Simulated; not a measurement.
## Run report: Hf2Cd, single-point calculation

Hf2Cd (3 atoms in the cell), computed with DFT, PBEsol, plane waves, PAW, spin-polarised.

The structure derives from a Materials Project entry.

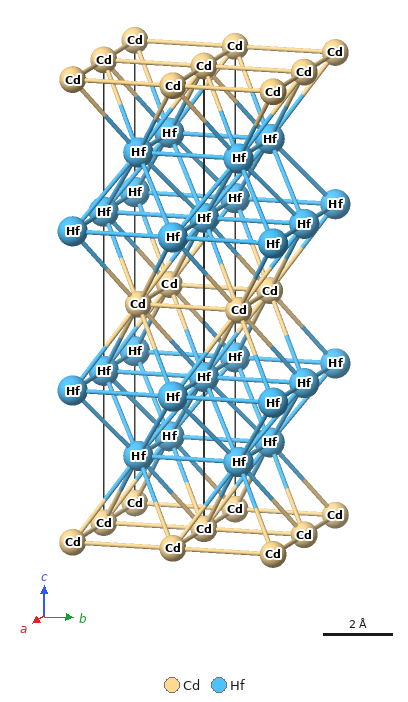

**Figure 1.** The structure as given in the input (ball-and-stick view of the cell 2 times as large as that of the calculation, set on its symmetry axes, repeated 2 × 2 × 1, seen slightly off an axis). An atom can appear more than once, as a periodic image. Near neighbours in the periodic cell (some may lie outside the picture): Cd has 4 Cd at 3.06 Å and 8 Hf at 3.21 Å; Hf has 4 Cd at 3.21 Å and 8 Hf at 3.05 to 3.06 Å.

**Input**
```yaml
crystal:
  lattice:
    - [-1.5312453414, 1.5312453414, 6.8832645399]
    - [1.5312453414, -1.5312453414, 6.8832645399]
    - [1.5312453414, 1.5312453414, -6.8832645399]
  atoms:
    - { symbol: Cd, position: [0.0, 0.0, 0.0] }
    - { symbol: Hf, position: [0.67204315, 0.67204315, 0.0] }
    - { symbol: Hf, position: [0.32795685, 0.32795685, 0.0] }
basis:
  ecutwfc: 420
  ecutrho_ratio: 4
kpoints:
  mp_grid: { grid: [16, 16, 16] }
hamiltonian:
  xc: pbesol
scf:
  occupations: { method: gaussian, width: 0.05 }
output:
  forces: true
  stress: true
  write_density: true
  write_potential: true
  elf: true
  volumetric_format: npy
magnetization:
  spin_polarized: true
```

Machine: 4 threads of Arm Neoverse V1, 24 GiB of memory available, shared host.

Run as:
```bash
dft run input.yaml --threads 4 --pin off --max-ram 9216MiB --backend cpu --events-out ev --progress --plain --runs-dir out
```

**Log**
```
basis.fft_grid_basis auto: the FFT boxes are laid along the combinations [[1, -1, 0], [0, 1, 0], [1, 0, 1]] of the cell's own vectors, 4.331, 7.216 and 3.062 Å long. The dense box has 30×50×24 points. Along the cell's own vectors, as sized, it would have 50×50×50, 3.47 times as many. Of the 16 symmetry operations that the crystal satisfies within crystal.symmetry.tolerance (time reversal apart; of a slab, those that keep its plane) the dense box along the cell's own vectors carries 16, and the one as laid loses 14 of those. basis.fft_grid_basis: typed keeps the cell's own vectors: state it where this run's energies or levels are differenced outside the engine with another run's, or held beside a run that keeps those vectors. Those combinations have planes normal to reciprocal vector 3, as the cell's own vectors have. Each planar average written beside output.write_density, output.write_potential has a row for each plane of the box: 24. The volumetric files lie along those combinations, not along the cell's own vectors: a cube or XSF file states them, and fields.json those of NumPy files.
Engine: dft, aarch64-unknown-linux-gnu
Pseudopotentials: kind: paw
Pseudopotential: Cd, paw, valence charge 20, recommended cutoff 420 eV (normal), Cd.paw
Pseudopotential: Hf, paw, valence charge 26, recommended cutoff 420 eV (normal), Hf.paw
Functional definition: PBEsol
  exchange = pbesol_x
  correlation = pbesol_c
Crystal: 3 atoms, lattice volume = 64.557 Å³
Basis set: ecut = 420 eV, 1243 PW (Γ), FFT grids on a1−a2, a2, a1+a3, exchange–correlation on 60×100×48 points (8 copies of the dense FFT grid, shifted against one another)
Bands: 44, of which v1, the nominal top of the filled ones, is band 36 counted from 1 (35 counted from 0)
Symmetry: 16 space group operations
Space group: I4/mmm (ITA 139), of the structure as read, at distance tolerance 4.0e-5 Å
k-points: 349 of 4096
Non-local potential: Cd, projectors of the file, l = 0: 3, l = 1: 2, l = 2: 2, l = 3: 1
Non-local potential: Hf, projectors of the file, l = 0: 3, l = 1: 2, l = 2: 2, l = 3: 3
PAW form: soft (Blöchl's): semilocal exchange-correlation on the pseudo side does not see the compensation charge
PAW frozen core: Cd, regenerated for the run's functional, and the local potential with it (the file was generated under x = pbe(κ = 0.804, μ = 0.2195149727645171), c = pbe(β = 0.06672455060314922))
PAW frozen core: Hf, regenerated for the run's functional, and the local potential with it (the file was generated under x = pbe(κ = 0.804, μ = 0.2195149727645171), c = pbe(β = 0.06672455060314922))
PAW one-centre angular grid: Cd, 590 points (default); XC on 64 Gauss nodes
PAW one-centre angular grid: Hf, 590 points (default); XC on 64 Gauss nodes
Initial density: superposition of atomic densities (chi_scale 0.1, normalization cell, long waves kept (reshape's long-wave potential 0.11 eV rms))
Initial wavefunctions: pseudopotential atomic-orbital guess
Functional: x = pbesol(κ = 0.804, μ = 0.12345679012345678), c = pbesol(β = 0.046)
SCF iter   1: F=—  HF=-39387.463484 eV  |F-HF|=—  |Δ(HF+E_count)|=         —  Δρ=6.26e-2 (↑6.26e-2 ↓6.26e-2)  dr2=4.50e1  dr2_m=0.00e0  M=0.000 μB ∫|m|=0.000 μB  β_m=0.30  ethr=3.10e-3  ⟨swp⟩=4.9  Hψ=47583  notcnv=0  defer=3
preconditioner: auto → Kerker (q_TF=auto, 2.778 Å⁻¹)  [metal: Δε(μ)=0.004 eV  Ē_g=16.153 eV  σ=0.050 eV  W_gap=0.04  n_scr=22 (ndim 8)  ℏωp=35.8 eV  f_vac=0.000  D(μ)=2.61/eV (n_scr^D=20)]
spin=Collinear: Kerker preconditioning applied to the charge; magnetization (m = ρ↑ − ρ↓) channel mixes plain (no charge-response kernel on spin).
SCF iter   2: F=—  HF=-39384.365578 eV  |F-HF|=—  |Δ(HF+E_count)|=    3.10e0  Δρ=3.48e-2 (↑3.48e-2 ↓3.48e-2)  dr2=2.42e1  dr2_m=0.00e0  M=0.000 μB ∫|m|=0.000 μB  β_m=0.50  ethr=3.10e-3  ⟨swp⟩=2.1  Hψ=31619  notcnv=0  defer=913
SCF iter   3: F=—  HF=-39381.301360 eV  |F-HF|=—  |Δ(HF+E_count)|=    3.06e0  Δρ=1.53e-2 (↑1.53e-2 ↓1.53e-2)  dr2=5.52e0  dr2_m=0.00e0  M=0.000 μB ∫|m|=0.000 μB  β_m=0.57  ethr=3.10e-3  ⟨swp⟩=3.0  Hψ=24403  notcnv=0  defer=977
SCF iter   4: F=—  HF=-39377.572913 eV  |F-HF|=—  |Δ(HF+E_count)|=    3.73e0  Δρ=3.47e-2 (↑3.47e-2 ↓3.29e-2)  dr2=1.89e-1  dr2_m=6.48e-1  M=3.705 μB ∫|m|=3.705 μB  ethr=3.10e-3  ⟨swp⟩=3.1  Hψ=21856  notcnv=0  defer=932
Mixer restart at iter 4: flushing history
SCF iter   5: F=—  HF=-39379.777150 eV  |F-HF|=—  |Δ(HF+E_count)|=         —  Δρ=2.45e-2 (↑2.45e-2 ↓2.36e-2)  dr2=5.48e-2  dr2_m=3.31e-1  M=1.106 μB ∫|m|=1.130 μB  β_m=0.57  ethr=2.62e-4  ⟨swp⟩=4.4  Hψ=73942  notcnv=0  defer=1409
SCF iter   6: F=—  HF=-39380.172317 eV  |F-HF|=—  |Δ(HF+E_count)|=   3.95e-1  Δρ=1.47e-2 (↑1.47e-2 ↓1.42e-2)  dr2=1.50e-2  dr2_m=1.21e-1  M=0.608 μB ∫|m|=0.630 μB  β_m=0.79  ethr=7.61e-5  ⟨swp⟩=2.0  Hψ=56185  notcnv=0  defer=1553
SCF iter   7: F=—  HF=-39380.442718 eV  |F-HF|=—  |Δ(HF+E_count)|=   2.70e-1  Δρ=4.13e-3 (↑4.13e-3 ↓3.81e-3)  dr2=2.12e-2  dr2_m=5.18e-3  M=0.095 μB ∫|m|=0.107 μB  β_m=0.65  ethr=2.09e-5  ⟨swp⟩=2.9  Hψ=63658  notcnv=0  defer=1553
Mixer restart at iter 7: flushing history
SCF iter   8: F=—  HF=-39380.425091 eV  |F-HF|=—  |Δ(HF+E_count)|=         —  Δρ=9.09e-4 (↑9.09e-4 ↓9.09e-4)  dr2=2.77e-3  dr2_m=0.00e0  M=0.000 μB ∫|m|=0.000 μB  β_m=0.65  ethr=2.09e-5  ⟨swp⟩=5.8  Hψ=43923  notcnv=0  defer=922
SCF iter   9: F=—  HF=-39380.424632 eV  |F-HF|=—  |Δ(HF+E_count)|=   4.59e-4  Δρ=5.15e-4 (↑5.15e-4 ↓5.15e-4)  dr2=1.09e-3  dr2_m=0.00e0  M=0.000 μB ∫|m|=0.000 μB  β_m=0.82  ethr=3.84e-6  ⟨swp⟩=2.0  Hψ=23034  notcnv=0  defer=912
SCF iter  10: F=—  HF=-39380.424660 eV  |F-HF|=—  |Δ(HF+E_count)|=   2.78e-5  Δρ=3.02e-4 (↑3.02e-4 ↓3.02e-4)  dr2=1.82e-4  dr2_m=0.00e0  M=0.000 μB ∫|m|=0.000 μB  β_m=0.66  ethr=1.51e-6  ⟨swp⟩=2.0  Hψ=25562  notcnv=0  defer=912
SCF iter  11: F=—  HF=-39380.424392 eV  |F-HF|=—  |Δ(HF+E_count)|=   2.68e-4  Δρ=6.93e-5 (↑6.93e-5 ↓6.93e-5)  dr2=1.10e-5  dr2_m=0.00e0  M=0.000 μB ∫|m|=0.000 μB  β_m=0.83  ethr=2.53e-7  ⟨swp⟩=2.1  Hψ=25550  notcnv=0  defer=912
SCF iter  12: F=—  HF=-39380.424391 eV  |F-HF|=—  |Δ(HF+E_count)|=   7.26e-7  Δρ=1.68e-5 (↑1.68e-5 ↓1.68e-5)  dr2=5.73e-7  dr2_m=0.00e0  M=0.000 μB ∫|m|=0.000 μB  β_m=0.83  ethr=1.53e-8  ⟨swp⟩=2.0  Hψ=25559  notcnv=0  defer=912
SCF iter  13: F=—  HF=-39380.424391 eV  |F-HF|=—  |Δ(HF+E_count)|=   3.59e-8  Δρ=6.17e-6 (↑6.17e-6 ↓6.17e-6)  dr2=9.45e-8  dr2_m=0.00e0  M=0.000 μB ∫|m|=0.000 μB  β_m=0.92  ethr=1.39e-10  ⟨swp⟩=10.6  Hψ=113924  notcnv=0
SCF iter  14: F=-39380.424391 eV  HF=-39380.424391 eV  |F-HF|=1.49e-8  |Δ(HF+E_count)|=   2.41e-8  Δρ=1.38e-6 (↑1.38e-6 ↓1.38e-6)  dr2=1.04e-8  dr2_m=0.00e0  M=0.000 μB ∫|m|=0.000 μB  ethr=1.31e-10  ⟨swp⟩=6.9  Hψ=86305  notcnv=0
SCF 1 converged in 14 iterations: F = -39380.424391 eV  dr2 = 1.04e-8
  greatest PAW one-centre occupation: 1.000 electrons in one spin orbital (limit 2), on the Cd atom at site 0 (counted from 0), in its partial waves of l = 0
```

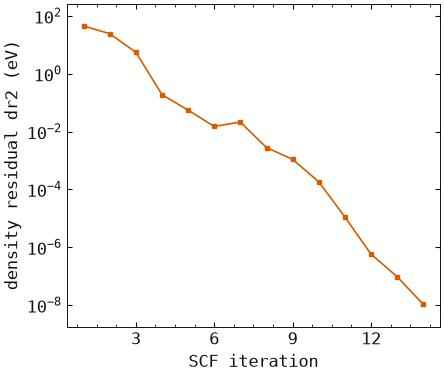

**Figure 2.** Convergence of the self-consistent field: density residual dr2 against the SCF iteration. The residual falls almost steadily, with no more than small rises.

```
SCF converged after 14 iterations
Magnetization: 0.0000 μB (36.0000 up, 36.0000 down)
Absolute magnetization: 0.0000 μB (∫|ρ↑−ρ↓|)
Spin contamination: 0.0000 ħ² per cell (⟨S²⟩ above its minimum at these occupations)
Per-site moments (μB) at R_I (Å): [(0.0, 1.2632774066549999), (0.0, 1.2577135623778535), (0.0, 1.2577135623778535)]
Free energy (F): -39380.424391 eV
Harris-Foulkes:  -39380.424391 eV  (|F-HF|=1.49e-8)
Internal energy: -39380.422830 eV  (E = F + TS)
E sigma→0 (E₀):  -39380.423611 eV
Entropy (-TS):   -0.001561 eV (-0.520 meV/atom)
Fermi energy:    18.369047 eV
--- Per-component energies (eV) ---
  E_band       = -311.775985
  E_kinetic    = 1353.968813
  E_local      = -13282.837399  (includes V_loc(G=0)·N_el)
  E_nonlocal   = -2443.218270
  E_hartree    = 6256.149492
  E_xc         = -772.105878
  E_vxc        = -754.520099  (∫ρ·V_xc dr)
  E_paw        = -17625.862518  (= ΣΔE_a)
  E_vpaw       = 2302.535526  (= ΣTr[D̂ρ^β])
  E_aug_tail   = 0.000009  (compensation charges beyond the density's cutoff)
  E_ewald      = -12869.361222
  E_core_change = 2.844143  (= ΣΔE_core)
  E_smearing   = -0.001561  (= −TS)
  E_closure    = -0.000000  (closes the sum)
  Σ components = -39380.424391   (vs F -39380.424391, Δ=0.00e0)
--- Forces (eV/Å), atoms counted from 1 ---
  atom   1  Cd     0.00000000    -0.00000000     0.00000000
  atom   2  Hf     0.00000000    -0.00000000     0.01514363
  atom   3  Hf    -0.00000000    -0.00000000    -0.01514363
  max |Σ_I F_I| component: 5.20e-18 eV/Å
--- Stress (GPa, compression-positive) ---
       -2.374260       0.000000       0.000000
        0.000000      -2.374260      -0.000000
        0.000000      -0.000000      -2.836019
  P = ⅓ Tr σ = -2.5282 GPa (-25.282 kbar)
--- Band table (eV; the first three rows and the last of 698) ---
  k-point 0 ↑: bands = ["-84.0732", "-45.1388", "-45.1388", "-45.1186", "-43.4352", "-43.3690", "-12.3614", "-11.9050", "-11.9050", "-11.8329", "-11.7007", "-11.7007", "6.5985", "6.6191", "6.6191", "6.6275", "6.6329", "6.6378", "6.6378", "6.6422", "6.6510", "6.6594", "6.6594", "6.6812", "6.6868", "6.6868", "9.2606", "9.5630", "10.1587", "10.1587", "10.3894", "10.4992", "14.0594", "14.7062", "16.5194", "18.0028", "18.4679", "20.7979", "20.7979", "21.1420", "22.9506", "22.9506", "23.2952", "24.5204"]
  k-point 1 ↑: bands = ["-84.0731", "-45.1397", "-45.1397", "-45.1185", "-43.4315", "-43.3679", "-12.3532", "-11.9530", "-11.9280", "-11.8013", "-11.7274", "-11.7185", "6.6008", "6.6182", "6.6199", "6.6278", "6.6326", "6.6374", "6.6374", "6.6438", "6.6526", "6.6576", "6.6585", "6.6809", "6.6843", "6.6848", "9.3031", "9.6011", "10.1302", "10.1396", "10.3581", "10.6667", "14.2408", "14.7968", "16.6430", "18.0175", "18.5580", "20.6340", "20.8598", "20.9615", "22.5987", "22.8499", "23.7199", "24.1996"]
  k-point 2 ↑: bands = ["-84.0728", "-45.1423", "-45.1422", "-45.1180", "-43.4210", "-43.3646", "-12.3321", "-12.0289", "-11.9929", "-11.7995", "-11.7713", "-11.7689", "6.6075", "6.6168", "6.6224", "6.6286", "6.6312", "6.6354", "6.6361", "6.6476", "6.6548", "6.6566", "6.6568", "6.6774", "6.6794", "6.6798", "9.4284", "9.6990", "10.0546", "10.0854", "10.2623", "11.1621", "14.7583", "15.0625", "16.9913", "18.0907", "18.8011", "20.2335", "20.3501", "21.2866", "21.8820", "22.5874", "23.4643", "24.3425"]
  k-point 348 ↓: bands = ["-84.0732", "-45.1388", "-45.1388", "-45.1186", "-43.4350", "-43.3692", "-12.3574", "-11.9049", "-11.9049", "-11.8375", "-11.7008", "-11.7008", "6.5972", "6.6191", "6.6191", "6.6259", "6.6333", "6.6381", "6.6381", "6.6443", "6.6525", "6.6597", "6.6597", "6.6809", "6.6859", "6.6859", "9.2593", "9.5553", "10.1601", "10.1601", "10.3895", "11.3498", "11.9350", "15.7212", "16.5544", "18.4168", "19.0853", "20.5627", "20.5627", "21.1305", "23.2847", "23.6757", "23.6757", "24.5344"]
```

**File rho_z.tsv**
```
# z_ang	rho[e/angstrom^3]	rho_spin[e/angstrom^3]
# format = dft-planar-average/11
# lattice	-1.531245341	1.531245341	6.883264540
# lattice	1.531245341	-1.531245341	6.883264540
# lattice	1.531245341	1.531245341	-6.883264540
# sites	3
# site	48	0.000000000	0.000000000	0.000000000
# site	72	0.000000000	0.000000000	9.251701567
# site	72	0.000000000	0.000000000	4.514827512
0.000000	2.539391e0	0.000000e0
0.300661	2.457955e0	0.000000e0
0.601322	2.230129e0	0.000000e0
0.901984	1.899973e0	0.000000e0
1.202645	1.525356e0	0.000000e0
1.503306	1.161678e0	0.000000e0
1.803967	8.492286e-1	0.000000e0
2.104628	6.077521e-1	0.000000e0
2.405289	4.383018e-1	0.000000e0
2.705951	3.297598e-1	0.000000e0
3.006612	2.665305e-1	0.000000e0
3.307273	2.346327e-1	0.000000e0
3.607934	2.250188e-1	0.000000e0
3.908595	2.346327e-1	0.000000e0
4.209257	2.665305e-1	0.000000e0
4.509918	3.297598e-1	0.000000e0
4.810579	4.383018e-1	0.000000e0
5.111240	6.077521e-1	0.000000e0
5.411901	8.492286e-1	0.000000e0
5.712562	1.161678e0	0.000000e0
6.013224	1.525356e0	0.000000e0
6.313885	1.899973e0	0.000000e0
6.614546	2.230129e0	0.000000e0
6.915207	2.457955e0	0.000000e0
```

**File v_z.tsv**
```
# z_ang	v_es[eV]	v_tot_up[eV]	v_tot_dn[eV]
# format = dft-planar-average/11
# xc	pbesol
# density_cutoff_ev	1680
# datasets	Cd=:simpson_from_first_knot:soft:shift=-1031266	Hf=:simpson_from_first_knot:soft:shift=-916684
# lattice	-1.531245341	1.531245341	6.883264540
# lattice	1.531245341	-1.531245341	6.883264540
# lattice	1.531245341	1.531245341	-6.883264540
# sites	3
# site	48	0.000000000	0.000000000	0.000000000
# site	72	0.000000000	0.000000000	9.251701567
# site	72	0.000000000	0.000000000	4.514827512
0.000000	8.162378e0	-5.418699e0	-5.418699e0
0.300661	8.253627e0	-5.247993e0	-5.247993e0
0.601322	8.528501e0	-4.745714e0	-4.745714e0
0.901984	8.990470e0	-3.936732e0	-3.936732e0
1.202645	9.643760e0	-2.856002e0	-2.856002e0
1.503306	1.048709e1	-1.548507e0	-1.548507e0
1.803967	1.149960e1	-7.080552e-2	-7.080552e-2
2.104628	1.262562e1	1.501509e0	1.501509e0
2.405289	1.377254e1	3.063106e0	3.063106e0
2.705951	1.482895e1	4.487117e0	4.487117e0
3.006612	1.568177e1	5.640114e0	5.640114e0
3.307273	1.623051e1	6.392791e0	6.392791e0
3.607934	1.641883e1	6.654659e0	6.654659e0
3.908595	1.623051e1	6.392791e0	6.392791e0
4.209257	1.568177e1	5.640114e0	5.640114e0
4.509918	1.482895e1	4.487117e0	4.487117e0
4.810579	1.377254e1	3.063106e0	3.063106e0
5.111240	1.262562e1	1.501509e0	1.501509e0
5.411901	1.149960e1	-7.080552e-2	-7.080552e-2
5.712562	1.048709e1	-1.548507e0	-1.548507e0
6.013224	9.643760e0	-2.856002e0	-2.856002e0
6.313885	8.990470e0	-3.936732e0	-3.936732e0
6.614546	8.528501e0	-4.745714e0	-4.745714e0
6.915207	8.253627e0	-5.247993e0	-5.247993e0
```

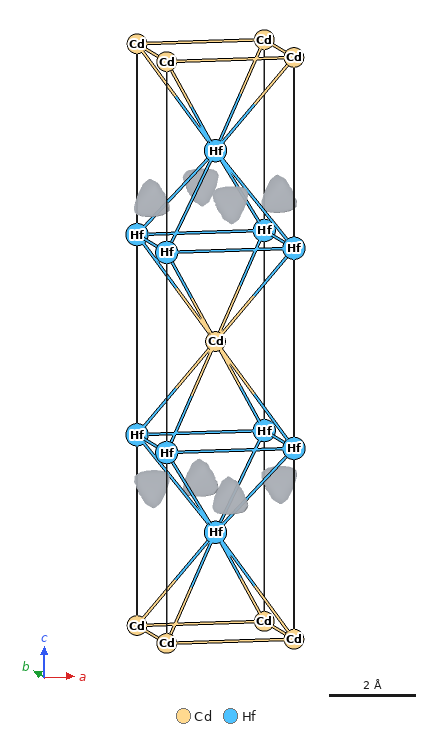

**Figure 3.** Isosurface of the ELF at 0.65 (grey), seen slightly off an axis. Only the valence region is drawn (cores and ρ < 0.01 e/Å³ removed). Sticks mark near contacts. The outline is the cell set on symmetry axes. Along the contacts the grid gives the following. Hf–Hf (3.05 Å): the ELF is about 0.25 at the midpoint; no shared electron pair. Cd–Cd (3.06 Å): the ELF is about 0.20 at the midpoint (no localised pair between them). The fields are those of the smooth PAW valence density.

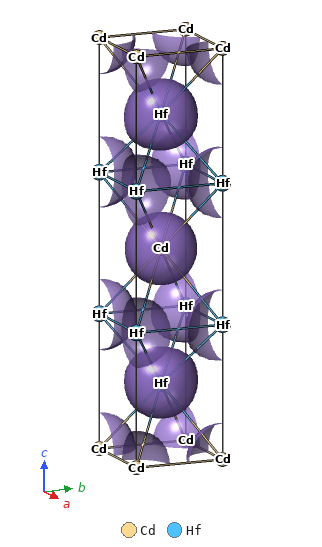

**Figure 4.** Isosurface of the valence charge density (pseudo) at 0.3 e/Å³ (purple), seen slightly off an axis. Sticks mark near contacts. The outline is the cell set on symmetry axes. At this value the density breaks into separate islands; it holds about 90 % of the electrons treated as valence (semicore included). It is pinched off along the Hf–Hf (3.05 Å), Cd–Cd (3.06 Å) and Hf–Cd (3.21 Å) contacts. On the grid the lowest density along these lines, outside the cores, is 0.23 e/Å³ (Hf–Hf, 3.05 Å), 0.18 e/Å³ (Cd–Cd, 3.06 Å) and 0.16 e/Å³ (Hf–Cd, 3.21 Å).

**Key numbers**

| quantity | value |
| --- | --- |
| outcome | converged |
| space group (tolerance 0.01 Å) | I4/mmm (139) |
| electrons treated | 72 |
| free energy | −39380.4244 eV |
| Fermi energy | 18.369 eV |
| net moment of the cell | 0.00 μB |
| integrated absolute moment | 0.00 μB |
| pressure | −2.53 GPa |
| largest force (length of the vector) | 0.015 eV/Å |
| wall time | 44 s (CPU time 2.8 min) |
| peak memory | 1.4 GiB |

**Remarks**

Settings chosen away from the usual ones: hamiltonian.xc = "pbesol", magnetization = {"spin_polarized": true}. The program warns: spin is on but no starting moments are given. Spin–orbit coupling is left out, which matters for Hf.
